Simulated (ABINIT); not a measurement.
# YVO4 (I4_1/amd): G0W0 with and without spin-orbit coupling

Aim: spinor G0W0 for YVO4 (I4_1/amd) beside the scalar-relativistic result.

Main program and level: ABINIT 10.8.3; PBEsol and many-body steps on it, plane waves.

### 1. The starting structure

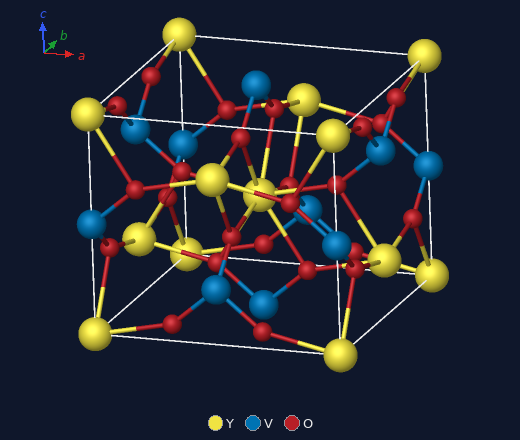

The starting structure, seen slightly off an axis (yttrium yellow, vanadium blue, oxygen red). This picture shows the conventional cell, with its axes. Some periodic images of atoms are drawn too.

The cell and positions come from the Crystallography Open Database and are kept as given unless a step says otherwise.

### 2. Empty states on the mesh, 2×2×2 mesh, 121 bands

This step: ABINIT 10.8.3; DFT, PBEsol, plane waves, norm-conserving pseudopotentials.

The sums over transitions need many empty states on a uniform mesh; this step solves for them.

Contents of run.abi:

```
acell 3*1.0 Angstrom
rprim 
  -3.559150000000 3.559150000000 3.144650000000
  3.559150000000 -3.559150000000 3.144650000000
  3.559150000000 3.559150000000 -3.144650000000
ntypat 3
znucl 39 23 8
natom 12
typat 1 1 2 2 3 3 3 3 3 3 3 3
xred 
  0.750000000000 0.250000000000 0.500000000000
  0.000000000000 0.000000000000 0.000000000000
  0.500000000000 0.500000000000 0.000000000000
  0.250000000000 0.750000000000 0.500000000000
  0.510000000000 0.325800000000 0.184200000000
  0.075800000000 0.391600000000 0.315800000000
  0.141600000000 0.325800000000 0.815800000000
  0.075800000000 0.760000000000 0.684200000000
  0.240000000000 0.924200000000 0.315800000000
  0.674200000000 0.490000000000 0.815800000000
  0.608400000000 0.924200000000 0.684200000000
  0.674200000000 0.858400000000 0.184200000000
pp_dirpath "pseudos"
pseudos "Y.upf, V.upf, O.upf"
ecut 38
ngkpt 2 2 2
nshiftk 1
shiftk 0 0 0
kptopt 1
chksymbreak 0
iscf -2
irdden 1
istwfk *1
nband 121
nbdbuf 10
tolwfr 1e-09
nstep 60
prtvol 0
indata_prefix "in"
outdata_prefix "out"
tmpdata_prefix "tmp"
```

On the command line:

```
$ OMP_NUM_THREADS=1 mpirun -n 4 abinit run.abi > log
```

Numbers of over 12 decimals in the logs are rounded to 6 here.

What it wrote:

```text
.Version 10.8.3 of ABINIT. v10.8.2 released Aug 2026.

 Symmetries : space group I4_1/a m d (#141); Bravais tI (body-center tetrag.)
[... echo of the input left out ...]
== DATASET  1 ==================================================================
-   mpi_nproc: 4, omp_nthreads: 1 (-1 if OMP is not activated)

--- !DatasetInfo
iteration_state: {dtset: 1, }
dimensions: {natom: 12, nkpt: 4, mband: 121, nsppol: 1, nspinor: 1, nspden: 1, mpw: 12033, }
cutoff_energies: {ecut:  38.0, pawecutdg:  -1.0, }
[...]
1.05167    1.07978    1.07978    1.10600    1.12103    1.12140    1.14849    1.15058
   1.15058    1.17417    1.17442    1.20434    1.20830    1.21053    1.21055    1.21591
   1.21612
 prteigrs : prtvol=0 or 1, do not print more k-points.

== END DATASET(S) ==============================================================
================================================================================

 -outvars: echo values of variables after computation  --------
            nband         121
             nkpt           4
          spgroup         141
 [... the other variables as echoed above ...]

 Calculation completed.
```

Elapsed: 62 s, on 4 MPI ranks of Arm Neoverse V1, shared host; peak memory 0.51 GiB.

Numbers from this step:

| Quantity | Value |
| --- | --- |
| gap | 2.931 eV |
| k of the valence top | 0, 0, 0 |
| k of the conduction bottom | 0, 0, 0 |
| least direct gap | 2.931 eV |
| k points computed | 4 |
| lowest point of the top converged band, above the valence top | 26.89 eV |

On this mesh the gap is 2.931 eV.

The density comes from a self-consistent run that is not shown.

### 3. Screening, 2×2×2 mesh, 111 bands, screening to 81.6 eV

The RPA dielectric matrix is built and inverted for each q.

This step: RPA screening on PBEsol, plane waves, norm-conserving pseudopotentials.

Changes to run.abi since step 2:

```diff
@@ -30,10 +30,11 @@
 chksymbreak 0
-iscf -2
-irdden 1
 istwfk *1
-nband 121
-nbdbuf 10
-tolwfr 1e-09
-nstep 60
-prtvol 0
+occopt 1
+irdwfk 1
+optdriver 3
+nband 111
+ecuteps 3
+inclvkb 0
+awtr 1
+symchi 1
 indata_prefix "in"
```

What it wrote:

```text
.Version 10.8.3 of ABINIT. v10.8.2 released Aug 2026.

 Symmetries : space group I4_1/a m d (#141); Bravais tI (body-center tetrag.)
[... echo of the input left out ...]
== DATASET  1 ==================================================================
-   mpi_nproc: 4, omp_nthreads: 1 (-1 if OMP is not activated)

--- !DatasetInfo
iteration_state: {dtset: 1, }
dimensions: {natom: 12, nkpt: 4, mband: 111, nsppol: 1, nspinor: 1, nspden: 1, mpw: 12033, }
cutoff_energies: {ecut:  38.0, pawecutdg:  -1.0, }
electrons: {nelect:   9.60000000E+01, charge:   0.00000000E+00, occopt:   1.00000000E+00, tsmear:   1.00000000E-02, }

 SCREENING: Calculation of the susceptibility and dielectric matrices

 Based on a program developped by R.W. Godby, V. Olevano, G. Onida, and L. Reining.
 Incorporated in ABINIT by V. Olevano, G.-M. Rignanese, and M. Torrent.
.Using double precision arithmetic ; gwpc =  8

[... cell and pseudopotentials left out ...]
--------------------------------------------------------------------------------

 ==== K-mesh for the wavefunctions ====
 Number of points in the irreducible wedge :     4
[... list of points left out ...]
 Together with 16 symmetry operations and time-reversal symmetry
 yields     8 points in the full Brillouin Zone.

 ==== Q-mesh for the screening function ====
 Number of points in the irreducible wedge :     4
[... list of points left out ...]
 Together with 16 symmetry operations and time-reversal symmetry
 yields     8 points in the full Brillouin Zone.

 setmesh: FFT mesh size selected  =    36x   36x   36
          total number of points  =        46656

 vcoul_init : cutoff-mode = AUXILIARY_FUNCTION
 q-points for optical limit:   1
     1)      0.000010    0.000020    0.000030

- screening: taking advantage of time-reversal symmetry
- Maximum band index for partially occupied states nbvw = 48
- Remaining bands to be divided among processors   nbcw = 63
- Number of bands treated by each node ~15

 Number of electrons calculated from density =   96.0000; Expected =   96.0000
 average of density, n =  0.089279
 r_s =    1.3880
 omega_plasma =   28.8224 [eV]

 calculating chi0 at frequencies [eV] :
  1    0.000000E+00    0.000000E+00
  2    0.000000E+00    2.882242E+01

--------------------------------------------------------------------------------
  q-point number  1        q = ( 0.000000, 0.000000, 0.000000) [r.l.u.]
--------------------------------------------------------------------------------
[... chi0 elements left out ...]
 For q-point:  0.000010 0.000020 0.000030
  dielectric constant =   4.9739
  dielectric constant without local fields =   6.1020

  Average fulfillment of the sum rule on Im[epsilon] for q-point    1 :     33.71  [%]
[... wings left out ...]
  q-point number  2        q = ( 0.500000, 0.000000, 0.000000) [r.l.u.]
--------------------------------------------------------------------------------
[... chi0 elements left out ...]
  Average fulfillment of the sum rule on Im[epsilon] for q-point    2 :     40.14  [%]

 [... 2 further q-points ...]
```

Elapsed: 18 s, on 4 MPI ranks; peak memory 1.5 GiB; 71 s of CPU time.

Numbers from this step:

* ε∞ with local fields, on this mesh, along the program's q direction: 4.974
* the same without local fields: 6.102
* plasma frequency: 28.82 eV
* plane waves in the screening matrix: 273

Local fields lower ε∞ by 18 %. On a Γ-centred mesh this coarse the value itself is usually too large, while a short band sum pulls it down.

### 4. Scalar-relativistic

The self-energy is evaluated for the states that the input lists, and the levels follow from it, in one-shot runs by the linearised quasiparticle equation.

This step: G0W0 on PBEsol, plane waves, norm-conserving pseudopotentials.

Changes to run.abi since step 3:

```diff
@@ -33,8 +33,15 @@
 irdwfk 1
-optdriver 3
+optdriver 4
 nband 111
+gwcalctyp 0
+ecutsigx 38
+symsigma 1
+nkptgw 1
+kptgw 
+  0.0000000000 0.0000000000 0.0000000000
+bdgw 
+  46 50
 ecuteps 3
-inclvkb 0
-awtr 1
-symchi 1
+irdscr 1
+ppmodel 1
 indata_prefix "in"
```

What it wrote:

```text
.Version 10.8.3 of ABINIT. v10.8.2 released Aug 2026.

 Symmetries : space group I4_1/a m d (#141); Bravais tI (body-center tetrag.)
[... echo of the input left out ...]
== DATASET  1 ==================================================================
-   mpi_nproc: 4, omp_nthreads: 1 (-1 if OMP is not activated)

--- !DatasetInfo
iteration_state: {dtset: 1, }
dimensions: {natom: 12, nkpt: 4, mband: 111, nsppol: 1, nspinor: 1, nspden: 1, mpw: 12033, }
cutoff_energies: {ecut:  38.0, pawecutdg:  -1.0, }
electrons: {nelect:   9.60000000E+01, charge:   0.00000000E+00, occopt:   1.00000000E+00, tsmear:   1.00000000E-02, }

 SIGMA: Calculation of the GW corrections

 Based on a program developped by R.W. Godby, V. Olevano, G. Onida, and L. Reining.
 Incorporated in ABINIT by V. Olevano, G.-M. Rignanese, and M. Torrent.
.Using double precision arithmetic ; gwpc =  8

[... cell and pseudopotentials left out ...]
--------------------------------------------------------------------------------

 ==== K-mesh for the wavefunctions ====
 Number of points in the irreducible wedge :     4
[... list of points left out ...]
 Together with 16 symmetry operations and time-reversal symmetry
 yields     8 points in the full Brillouin Zone.

 ==== Q-mesh for screening function ====
 Number of points in the irreducible wedge :     4
[... list of points left out ...]
 Together with 16 symmetry operations and time-reversal symmetry
 yields     8 points in the full Brillouin Zone.

 vcoul_init : cutoff-mode = AUXILIARY_FUNCTION
 q-points for optical limit:   1
     1)      0.000010    0.000020    0.000030
 setmesh: FFT mesh size selected  =    60x   60x   60
          total number of points  =       216000

 Number of electrons calculated from density =   96.0000; Expected =   96.0000
 average of density, n =  0.089279
 r_s =    1.3880
 omega_plasma =   28.8224 [eV]

 === KS Band Gaps ===
  >>>> For spin  1
   Minimum direct gap =   2.9309 [eV], located at k-point      :   0.0000  0.0000  0.0000
   Fundamental gap    =   2.9309 [eV], Top of valence bands at :   0.0000  0.0000  0.0000
                                       Bottom of conduction at :   0.0000  0.0000  0.0000
 SIGMA fundamental parameters:
 PLASMON POLE MODEL  1
 number of plane-waves for SigmaX                12033
 number of plane-waves for SigmaC and W            273
 number of plane-waves for wavefunctions         12033
 number of bands                                   111
 number of independent spin polarizations            1
 number of spinorial components                      1
 number of k-points in IBZ                           4
 number of q-points in IBZ                           4
 number of symmetry operations                      16
 number of k-points in BZ                            8
 number of q-points in BZ                            8
 number of frequencies for dSigma/dE                 9
 frequency step for dSigma/dE [eV]                0.25
 number of omega for Sigma on real axis              0
 max omega for Sigma on real axis  [eV]           0.00
 zcut for avoiding poles [eV]                     0.10

 EPSILON^-1 parameters (SCR file):
 dimension of the eps^-1 matrix on file            273
 dimension of the eps^-1 matrix used               273
 number of plane-waves for wavefunctions         12033
 number of bands                                   111
 number of q-points in IBZ                           4
 number of frequencies                               2
 number of real frequencies                          1
 number of imag frequencies                          1

 matrix elements of self-energy operator (all in [eV])

 Perturbative Calculation

--- !SelfEnergy_ee
iteration_state: {dtset: 1, }
kpoint     : [   0.000,    0.000,    0.000, ]
spin       : 1
KS_gap     :    2.931
QP_gap     :    5.184
Delta_QP_KS:    2.253
data: !SigmaeeData |
     Band     E0 <VxcDFT>   SigX SigC(E0)      Z dSigC/dE  Sig(E)    E-E0       E
       46   2.977 -19.242 -23.868   4.842   0.779  -0.283 -19.074   0.168   3.145
       47   2.977 -19.242 -23.868   4.842   0.779  -0.283 -19.074   0.168   3.145
       48   3.375 -19.486 -24.154   4.882   0.776  -0.288 -19.320   0.166   3.541
       49   6.305 -20.075 -13.011  -4.023   0.796  -0.257 -17.656   2.419   8.724
       50   7.031 -22.452 -14.681  -4.366   0.776  -0.289 -19.810   2.642   9.673

== END DATASET(S) ==============================================================
================================================================================

 -outvars: echo values of variables after computation  --------
           etotal      0.0000000000E+00
            nband         111
             nkpt           4
          spgroup         141
 [... the other variables as echoed above ...]

 Calculation completed.
```

The job ended after 7.9 s (4 MPI ranks; peak memory 1.4 GiB).

Numbers from this step:

```yaml
g0w0_gap_on_the_points_computed: 5.183 eV
starting_gap_on_the_mesh: 2.931 eV
k_of_the_valence_top: 0, 0, 0
k_of_the_conduction_bottom: 0, 0, 0
z_at_the_valence_top: 0.776
z_at_the_conduction_bottom: 0.796
least_direct_g0w0_gap_on_the_computed_points: 5.183 eV
```

The gap on the mesh goes from 2.93 eV to 5.18 eV, a correction of +2.25 eV.

### 5. Empty states on the mesh, 2×2×2 mesh, 244 bands

This step: DFT, PBEsol with spin-orbit coupling, plane waves, norm-conserving pseudopotentials.

Changes to run.abi since step 4:

```diff
@@ -25,2 +25,3 @@
 ecut 38
+nspinor 2
 ngkpt 2 2 2
@@ -30,18 +31,10 @@
 chksymbreak 0
+iscf -2
+irdden 1
 istwfk *1
-occopt 1
-irdwfk 1
-optdriver 4
-nband 111
-gwcalctyp 0
-ecutsigx 38
-symsigma 1
-nkptgw 1
-kptgw 
-  0.0000000000 0.0000000000 0.0000000000
-bdgw 
-  46 50
-ecuteps 3
-irdscr 1
-ppmodel 1
+nband 244
+nbdbuf 22
+tolwfr 1e-09
+nstep 60
+prtvol 0
 indata_prefix "in"
```

What it wrote:

```text
.Version 10.8.3 of ABINIT. v10.8.2 released Aug 2026.

 Symmetries : space group I4_1/a m d (#141); Bravais tI (body-center tetrag.)
[... echo of the input left out ...]
== DATASET  1 ==================================================================
-   mpi_nproc: 4, omp_nthreads: 1 (-1 if OMP is not activated)

--- !DatasetInfo
iteration_state: {dtset: 1, }
dimensions: {natom: 12, nkpt: 4, mband: 244, nsppol: 1, nspinor: 2, nspden: 1, mpw: 12033, }
cutoff_energies: {ecut:  38.0, pawecutdg:  -1.0, }
[...]
1.15142    1.15142    1.17419    1.17419    1.17446    1.17446    1.20422    1.20430
   1.20835    1.20849    1.21050    1.21053    1.21057    1.21061    1.21553    1.21584
   1.21652    1.21749    1.23146    1.23504
 prteigrs : prtvol=0 or 1, do not print more k-points.

== END DATASET(S) ==============================================================
================================================================================

 -outvars: echo values of variables after computation  --------
            nband         244
             nkpt           4
          spgroup         141
 [... the other variables as echoed above ...]

 Calculation completed.
```

Wall time 7.8 min (4 MPI ranks); peak memory 0.82 GiB; 31 min of CPU time.

This step gave:

```yaml
gap: 2.931 eV
k_of_the_valence_top: 0, 0, 0
k_of_the_conduction_bottom: 0, 0, 0
least_direct_gap: 2.931 eV
k_points_computed: 4
lowest_point_of_the_top_converged_band_above_the_valence_top: 26.89 eV
```

On this mesh the gap is 2.931 eV.

The density comes from a self-consistent run that is not shown, made with spin-orbit coupling and fully relativistic files.

### 6. Screening, 2×2×2 mesh, 222 bands, screening to 81.6 eV

This step: RPA screening on PBEsol with spin-orbit coupling, plane waves, norm-conserving pseudopotentials.

Changes to run.abi since step 5:

```diff
@@ -31,10 +31,11 @@
 chksymbreak 0
-iscf -2
-irdden 1
 istwfk *1
-nband 244
-nbdbuf 22
-tolwfr 1e-09
-nstep 60
-prtvol 0
+occopt 1
+irdwfk 1
+optdriver 3
+nband 222
+ecuteps 3
+inclvkb 0
+awtr 1
+symchi 1
 indata_prefix "in"
```

What it wrote:

```text
.Version 10.8.3 of ABINIT. v10.8.2 released Aug 2026.

 Symmetries : space group I4_1/a m d (#141); Bravais tI (body-center tetrag.)
[... echo of the input left out ...]
== DATASET  1 ==================================================================
-   mpi_nproc: 4, omp_nthreads: 1 (-1 if OMP is not activated)

--- !DatasetInfo
iteration_state: {dtset: 1, }
dimensions: {natom: 12, nkpt: 4, mband: 222, nsppol: 1, nspinor: 2, nspden: 1, mpw: 12033, }
cutoff_energies: {ecut:  38.0, pawecutdg:  -1.0, }
electrons: {nelect:   9.60000000E+01, charge:   0.00000000E+00, occopt:   1.00000000E+00, tsmear:   1.00000000E-02, }

 SCREENING: Calculation of the susceptibility and dielectric matrices

 Based on a program developped by R.W. Godby, V. Olevano, G. Onida, and L. Reining.
 Incorporated in ABINIT by V. Olevano, G.-M. Rignanese, and M. Torrent.
.Using double precision arithmetic ; gwpc =  8

[... cell and pseudopotentials left out ...]
--------------------------------------------------------------------------------

 ==== K-mesh for the wavefunctions ====
 Number of points in the irreducible wedge :     4
[... list of points left out ...]
 Together with 16 symmetry operations and time-reversal symmetry
 yields     8 points in the full Brillouin Zone.

 ==== Q-mesh for the screening function ====
 Number of points in the irreducible wedge :     4
[... list of points left out ...]
 Together with 16 symmetry operations and time-reversal symmetry
 yields     8 points in the full Brillouin Zone.

 setmesh: FFT mesh size selected  =    36x   36x   36
          total number of points  =        46656

 vcoul_init : cutoff-mode = AUXILIARY_FUNCTION
 q-points for optical limit:   1
     1)      0.000010    0.000020    0.000030

- screening: taking advantage of time-reversal symmetry
- Maximum band index for partially occupied states nbvw = 96
- Remaining bands to be divided among processors   nbcw = 126
- Number of bands treated by each node ~31

 Number of electrons calculated from density =   96.0000; Expected =   96.0000
 average of density, n =  0.089279
 r_s =    1.3880
 omega_plasma =   28.8224 [eV]

 calculating chi0 at frequencies [eV] :
  1    0.000000E+00    0.000000E+00
  2    0.000000E+00    2.882242E+01

--------------------------------------------------------------------------------
  q-point number  1        q = ( 0.000000, 0.000000, 0.000000) [r.l.u.]
--------------------------------------------------------------------------------
[... chi0 elements left out ...]
 For q-point:  0.000010 0.000020 0.000030
  dielectric constant =   4.9747
  dielectric constant without local fields =   6.1028

  Average fulfillment of the sum rule on Im[epsilon] for q-point    1 :     33.71  [%]
[... wings left out ...]
  q-point number  2        q = ( 0.500000, 0.000000, 0.000000) [r.l.u.]
--------------------------------------------------------------------------------
[... chi0 elements left out ...]
  Average fulfillment of the sum rule on Im[epsilon] for q-point    2 :     40.15  [%]

 [... 2 further q-points ...]
```

The job ended after 2.3 min (4 MPI ranks; peak memory 4 GiB; 9.4 min of CPU time).

Numbers from this step:

| Property | Result |
| --- | --- |
| ε∞ with local fields, on this mesh, along the program's q direction | 4.975 |
| the same without local fields | 6.103 |
| plasma frequency | 28.82 eV |
| plane waves in the screening matrix | 273 |

(Part 1 of 2 ends here.)

[Paths, hosts, dates, memory and timing lines, banners, echoed tables and standing remarks are left out of the program output.]

[Logs are printed without paths, hosts, clocks, repeated set-up lines and the standing remarks that a program may print on its own settings, such as how far it seeks lower states.]

[Runs of the session that timed out or met a known fault of the program may be left out.]

[Hosts, paths, dates, database ids (printed as entryN), source tags and the programs' standing remarks are cut or masked in the printed files.]

[G0W0 gaps are taken among the corrected bands and points alone; a level outside them can change the order at an edge.]

[Where the unnamed code stands beside ABINIT at settings called matched, ABINIT's density can come from a denser mesh and the files from another edition; pairs whose starting gaps differed by over 0.03 eV were left out, so agreement reads better than it is.]
